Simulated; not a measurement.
# Thermal expansion of HgSe

HgSe in the cubic space group F4̄3m, a = 6.063 Å. Computed with LDA phonons from the program in the quasi-harmonic approximation.

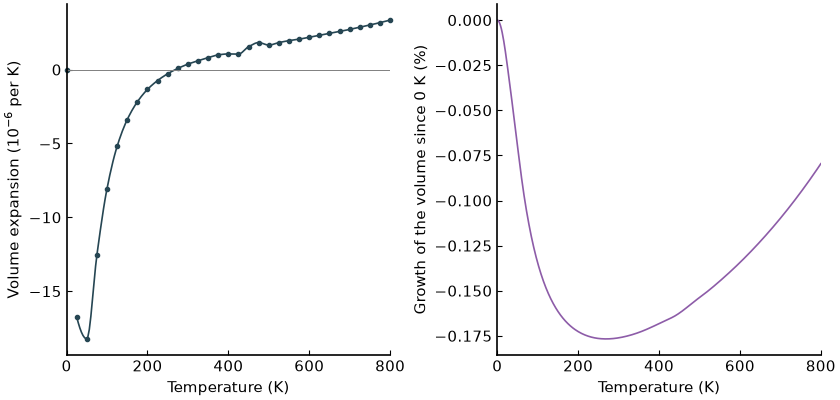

At 300 K the volume grows by 0.4 × 10⁻⁶ per kelvin, which is 0.1 × 10⁻⁶ for a length. Below about 270 K the coefficient is negative: there the crystal contracts as it warms. From 0 to 800 K the volume grows by −0.08 % in all. These are quasi-harmonic values: phonons at several volumes, no other anharmonic effects.

Measured cost: 7.6 min on 4 threads of Arm Neoverse V1, shared host (DFPT phonons, LDA, HgSe, 2 atoms, k-mesh 12×12×12, cutoff 420 eV, q-mesh 4×4×4).
